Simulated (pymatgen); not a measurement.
# Diffraction lines of BaTiO₃

BaTiO₃ is tetragonal, space group P4mm (No. 99). The X-ray powder pattern was calculated from the crystal structure from 0° to 8° for X-rays of 0.2066 Å (kinematic theory, neutral, spherical atoms, B factors of 0.2 to 0.3 Å²). Lines under 0.5 % of the strongest are left out.

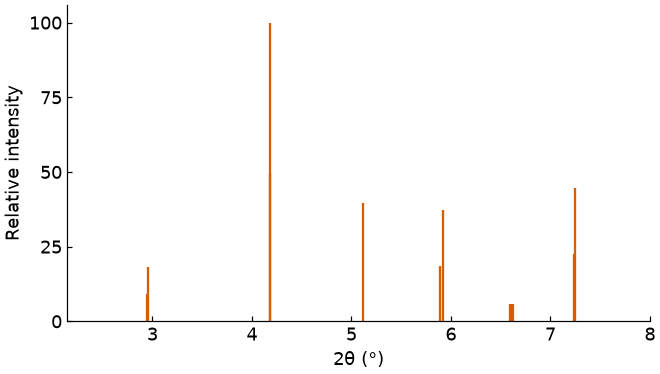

## Read from the plot

1. Which spacing of lattice planes gives the strongest line?
2. (110) stands at 4.19° and (002) at 5.89°. What are a and c of this tetragonal cell?
3. Where would the line at 5.92° stand with Cu Kα radiation (1.54184 Å)?

## Answers

1. d = λ / (2 sin θ) = 0.2066 / (2 × sin 2.090°) = 2.833 Å; the planes are (101).
2. (110) gives a = d√(h² + k²) = 2.828 × 1.414 = 4.00 Å; (002) gives c = 2d = 2 × 2.009 = 4.02 Å.
3. The spacing stays at 2.000 Å, so sin θ = 1.54184 / (2 × 2.000) = 0.3855 and 2θ = 45.3°.

Cost of the run (pymatgen, X-ray powder pattern, BaTiO3): 2.4 s of wall time on 1 thread of Arm Neoverse N1, shared host.
